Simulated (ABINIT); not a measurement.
**Quasiparticle gap of NaHO (R3m) in ABINIT**

Wanted: ground state, empty states, screening and self-energy for NaHO (R3m).

Main program and level: ABINIT 10.8.3; LDA and many-body steps on it, plane waves.

## Step 1: Starting point

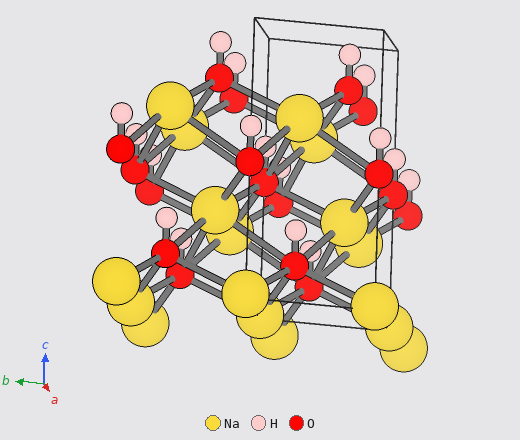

The cell as given, from a free direction (sodium yellow, hydrogen pink, oxygen red). 2×2×1 cells are drawn. This picture shows the conventional cell, with its axes. Bonds to atoms that aren't drawn are left out. Some periodic images of atoms are drawn too.

As a file:

```cif
data_structure
_symmetry_space_group_name_H-M 'R3m:H'
_symmetry_Int_Tables_number 160
_cell_length_a 3.8113
_cell_length_b 3.8113
_cell_length_c 7.6215
_cell_angle_alpha 90.000
_cell_angle_beta 90.000
_cell_angle_gamma 120.000
_cell_volume 95.88
loop_
_atom_site_label
_atom_site_type_symbol
_atom_site_symmetry_multiplicity
_atom_site_Wyckoff_symbol
_atom_site_fract_x
_atom_site_fract_y
_atom_site_fract_z
_atom_site_occupancy
Na1 Na 3 a 0.33333 0.66667 0.68070 1
H1 H 3 a 0.33333 0.66667 0.27997 1
O1 O 3 a 0.33333 0.66667 0.15254 1
```

The cell and positions are those that the Materials Project relaxed with its own functionals (PBE, PBE+U or r2SCAN), kept fixed.

## Step 2: Ground state

This step: ABINIT 10.8.3; DFT, LDA, plane waves, norm-conserving pseudopotentials.

The ground-state density comes first.

run.abi

```
acell 3*1.0 Angstrom
rprim 
  1.905653384186 1.100229494321 2.540512334809
  -1.905653384186 1.100229494321 2.540512334809
  0.000000000000 -2.200458988704 2.540512334782
ntypat 3
znucl 11 1 8
natom 3
typat 1 2 3
xred 
  0.014030000000 0.014030000000 0.014030000000
  0.613306000000 0.613306000000 0.613306000000
  0.485869000000 0.485869000000 0.485869000000
pp_dirpath "pseudos"
pseudos "Na.upf, H.upf, O.upf"
ecut 38
ngkpt 6 6 6
nshiftk 1
shiftk 0 0 0
kptopt 1
chksymbreak 0
nband 13
occopt 1
tolvrs 1e-10
nstep 60
prtwf 0
optforces 0
optstress 0
indata_prefix "in"
outdata_prefix "out"
tmpdata_prefix "tmp"
```

Command:

```sh
OMP_NUM_THREADS=1 mpirun -n 4 abinit run.abi > log
```

Numbers of over 12 decimals in the logs are rounded to 6 here.

Log:

```text
.Version 10.8.3 of ABINIT. v10.8.2 released Aug 2026.

 Symmetries : space group R3 m (#160); Bravais hR (rhombohedral)
================================================================================
 Values of the parameters that define the memory need of the present run
     intxc =       0    ionmov =       0      iscf =       7    lmnmax =       5
     lnmax =       5     mgfft =      36  mpssoang =       3    mqgrid =    3001
     natom =       3  nloc_mem =       1    nspden =       1   nspinor =       1
    nsppol =       1      nsym =       6    n1xccc =    2501    ntypat =       3
    occopt =       1   xclevel =       1
-    mband =          13        mffmem =           1         mkmem =           8
       mpw =        2432          nfft =       46656          nkpt =          32
================================================================================
  Rough estimation (10% accuracy) of disk space for files :
================================================================================

--------------------------------------------------------------------------------
------------- Echo of variables that govern the present computation ------------
--------------------------------------------------------------------------------
 -outvars: echo values of preprocessed input variables --------
            acell      1.8897261259E+00  1.8897261259E+00  1.8897261259E+00 Bohr

      chksymbreak           0
             ecut      3.80000000E+01 Hartree
-          fftalg         312

              ixc       -1012
              kpt      0.00000000E+00  0.00000000E+00  0.00000000E+00
                       1.66666667E-01  0.00000000E+00  0.00000000E+00
                       3.33333333E-01  0.00000000E+00  0.00000000E+00
                       5.00000000E-01  0.00000000E+00  0.00000000E+00
                       1.66666667E-01  1.66666667E-01  0.00000000E+00
                       3.33333333E-01  1.66666667E-01  0.00000000E+00
                       5.00000000E-01  1.66666667E-01  0.00000000E+00
                      -3.33333333E-01  1.66666667E-01  0.00000000E+00
                      -1.66666667E-01  1.66666667E-01  0.00000000E+00
   [... 21 further rows ...]
                      -3.33333333E-01  5.00000000E-01  3.33333333E-01
                       5.00000000E-01  5.00000000E-01  5.00000000E-01
         kptrlatt        6    0    0      0    6    0      0    0    6
          kptrlen      3.81080512E+01
P           mkmem           8
            natom           3
            nband          13
            ngfft          36      36      36
             nkpt          32
            nstep          60
             nsym           6
           ntypat           3
              occ      2.000000  2.000000  2.000000  2.000000  2.000000  2.000000
                       2.000000  2.000000  0.000000  0.000000  0.000000  0.000000
                       0.000000
        optforces           0
        optstress           0
            prtwf           0
            rprim      1.9056533842E+00  1.1002294943E+00  2.5405123348E+00
[...]
spgroup         160

           tolvrs      1.00000000E-10

             xred      1.4030000000E-02  1.4030000000E-02  1.4030000000E-02
[...]
znucl       11.00000    1.00000    8.00000

================================================================================

 chkinp: Checking input parameters for consistency.

================================================================================
== DATASET  1 ==================================================================
-   mpi_nproc: 4, omp_nthreads: 1 (-1 if OMP is not activated)

--- !DatasetInfo
iteration_state: {dtset: 1, }
dimensions: {natom: 3, nkpt: 32, mband: 13, nsppol: 1, nspinor: 1, nspden: 1, mpw: 2432, }
cutoff_energies: {ecut:  38.0, pawecutdg:  -1.0, }
electrons: {nelect:   1.60000000E+01, charge:   0.00000000E+00, occopt:   1.00000000E+00, tsmear:   1.00000000E-02, }

 Real(R)+Recip(G) space primitive vectors, cartesian coordinates (Bohr,Bohr^-1):
 R(1)=  3.6011630  2.0791324  4.8008725  G(1)=  0.1388440  0.0801616  0.0694318
 R(2)= -3.6011630  2.0791324  4.8008725  G(2)= -0.1388440  0.0801616  0.0694318
 R(3)=  0.0000000 -4.1582648  4.8008725  G(3)=  0.0000000 -0.1603233  0.0694318
 Unit cell volume ucvol=  2.1567329E+02 bohr^3
 Angles (23,13,12)=  6.90815328E+01  6.90815328E+01  6.90815328E+01 degrees

 getcut: wavevector=  0.0000  0.0000  0.0000  ngfft=  36  36  36
         ecut(hartree)=     38.000   => boxcut(ratio)=   2.04363

--- Pseudopotential description ------------------------------------------------
- Na Generated using ONCVPSP code by D. R. Hamann
- 11.00000   9.00000  180309                  znucl, zion, pspdat
12 -1012 1 -1 1968                            pspcod,pspxc,lmax,lloc,mmax
     nproj     2     2     0
  pspatm : epsatm=    9.37365322
         --- l  ekb(1:nproj) -->
[...]
pspatm: atomic psp has been read  and splines computed

- H Generated using ONCVPSP code by D. R. Hamann
-  1.00000   1.00000  180309                  znucl, zion, pspdat
12 -1012 1 -1 1180                            pspcod,pspxc,lmax,lloc,mmax
     nproj     2     1     0
  pspatm : epsatm=    0.35439867
         --- l  ekb(1:nproj) -->
[...]
1   -0.275071
 pspatm: atomic psp has been read  and splines computed

- O Generated using ONCVPSP code by D. R. Hamann
-  8.00000   6.00000  201201                  znucl, zion, pspdat
12 -1012 2 -1 926                             pspcod,pspxc,lmax,lloc,mmax
     nproj     2     2     1
  pspatm : epsatm=    6.27558587
         --- l  ekb(1:nproj) -->
[...]
2   -1.033686
 pspatm: atomic psp has been read  and splines computed

   2.56058204E+02                                ecore*ucvol(ha*bohr**3)
--------------------------------------------------------------------------------

_setup2: Arith. and geom. avg. npw (full set) are    2412.560    2412.546

================================================================================

--- !BeginCycle
iteration_state: {dtset: 1, }
solver: {iscf: 7, nstep: 60, nline: 4, wfoptalg: 0, }
tolerances: {tolvrs: 1.00E-10, }

     iter   Etot(hartree)      deltaE(h)  residm     vres2
 ETOT  1  -62.606052113920    -6.261E+01 6.686E-02 5.255E+02
 ETOT  2  -62.563025706743     4.303E-02 4.355E-03 5.803E+02
 ETOT  3  -62.752312079257    -1.893E-01 5.190E-03 2.018E+01
 ETOT  4  -62.757293969079    -4.982E-03 7.267E-04 3.498E-01
 ETOT  5  -62.757392883354    -9.891E-05 1.499E-04 7.929E-03
 ETOT  6  -62.757394711601    -1.828E-06 1.323E-04 4.952E-04
 ETOT  7  -62.757394825573    -1.140E-07 2.041E-05 1.016E-05
 ETOT  8  -62.757394828566    -2.993E-09 5.722E-05 1.195E-06
 ETOT  9  -62.757394828776    -2.102E-10 1.377E-05 1.459E-07
 ETOT 10  -62.757394828815    -3.895E-11 3.740E-05 4.435E-10
 ETOT 11  -62.757394828815     4.405E-13 8.897E-06 1.832E-11

 At SCF step   11       vres2   =  1.83E-11 < tolvrs=  1.00E-10 =>converged.

--- !ResultsGS
iteration_state: {dtset: 1, }
comment   : Summary of ground state results
lattice_vectors:
- [  3.6011630,   2.0791324,   4.8008725, ]
- [ -3.6011630,   2.0791324,   4.8008725, ]
- [  0.0000000,  -4.1582648,   4.8008725, ]
lattice_lengths: [   6.35134,    6.35134,    6.35134, ]
lattice_angles: [ 69.082,  69.082,  69.082, ] # degrees, (23, 13, 12)
lattice_volume:   2.1567329E+02
convergence: {deltae:  4.405E-13, res2:  1.832E-11, residm:  8.897E-06, diffor:  0.000E+00, }
etotal    :  -6.27573948E+01
entropy   :   0.00000000E+00
fermie    :  -2.58065891E-02
cartesian_stress_tensor: null
pressure_GPa: null
xred      :
- [  1.4030E-02,   1.4030E-02,   1.4030E-02, Na]
- [  6.1331E-01,   6.1331E-01,   6.1331E-01,  H]
- [  4.8587E-01,   4.8587E-01,   4.8587E-01,  O]
cartesian_forces: null
force_length_stats: {min: null, max: null, mean: null, }

 Integrated electronic density in atomic spheres:
 ------------------------------------------------
 Atom  Sphere_radius  Integrated_density
[...]
2        2.00000          3.45849196
    3        2.00000          6.26160972
================================================================================

 ----iterations are completed or convergence reached----

 Mean square residual over all n,k,spin=   22.603E-09; max=  88.970E-07
 reduced coordinates (array xred) for    3 atoms
       0.014030000000      0.014030000000      0.014030000000
       0.613306000000      0.613306000000      0.613306000000
       0.485869000000      0.485869000000      0.485869000000
 rms dE/dt=  0.0000E+00; max dE/dt=  0.0000E+00; dE/dt below (all hartree)
    1       0.000000000000      0.000000000000      0.000000000000
    2       0.000000000000      0.000000000000      0.000000000000
    3       0.000000000000      0.000000000000      0.000000000000

 cartesian coordinates (angstrom) at end:
    1     -0.000000    -8.7e-13     0.106930
    2     -0.000000    -3.803e-11     4.674334
    3      0.000000    -3.012e-11     3.703069
 length scales=  1.889726125908  1.889726125908  1.889726125908 bohr
              =  1.000000000000  1.000000000000  1.000000000000 angstroms
 prteigrs : about to open file out_EIG
 Fermi (or HOMO) energy (hartree) =  -0.02581   Average Vxc (hartree)=  -0.34463
 Eigenvalues (hartree) for nkpt=  32  k points:
 kpt#   1, nband= 13, wtk=  0.00463, kpt=  0.0000  0.0000  0.0000 (reduced coord)
  -1.81051   -0.79962   -0.79962   -0.79887   -0.64460   -0.14598   -0.02581   -0.02581
   0.08719    0.44655    0.44655    0.45892    0.59542
 prteigrs : prtvol=0 or 1, do not print more k-points.

--- !EnergyTerms
iteration_state     : {dtset: 1, }
comment             : Components of total free energy in Hartree
kinetic             :  3.93727083942869E+01
hartree             :  2.14289203036214E+01
xc                  : -1.11610480363769E+01
Ewald energy        : -3.50023687077107E+01
psp_core            :  1.18725044553428E+00
local_psp           : -6.09528000717951E+01
non_local_psp       : -1.76300571563742E+01
total_energy        : -6.27573948288145E+01
total_energy_eV     : -1.70771571047840E+03
band_energy         : -1.02548928020765E+01

== END DATASET(S) ==============================================================
================================================================================

 -outvars: echo values of variables after computation  --------
           etotal     -6.2757394829E+01
            nband          13
             nkpt          32
          spgroup         160
 [... the other variables as echoed above ...]

 Calculation completed.
```

It took 8.6 s on 4 MPI ranks of Intel Xeon Platinum 8488C (Sapphire Rapids), shared host; peak memory 0.31 GiB.

Numbers from this step:

| Item | Value |
| --- | --- |
| total energy | -1707.7157 eV |
| gap | 3.075 eV |
| k of the valence top | 0, 0, 0 |
| k of the conduction bottom | 0, 0, 0 |
| least direct gap | 3.075 eV |

The gap is direct, at Γ.

[end of part 1 of 3]

[Paths, hosts, dates, memory and timing lines, banners, echoed tables and standing remarks are left out of the program output.]

[Logs are printed without paths, hosts, clocks, repeated set-up lines and the standing remarks that a program may print on its own settings, such as how far it seeks lower states.]

[Runs of the session that timed out or met a known fault of the program may be left out.]

[Hosts, paths, dates, database ids (printed as entryN), source tags and the programs' standing remarks are cut or masked in the printed files.]

[G0W0 gaps are taken among the corrected bands and points alone; a level outside them can change the order at an edge.]

[Where the unnamed code stands beside ABINIT at settings called matched, ABINIT's density can come from a denser mesh and the files from another edition; pairs whose starting gaps differed by over 0.03 eV were left out, so agreement reads better than it is.]
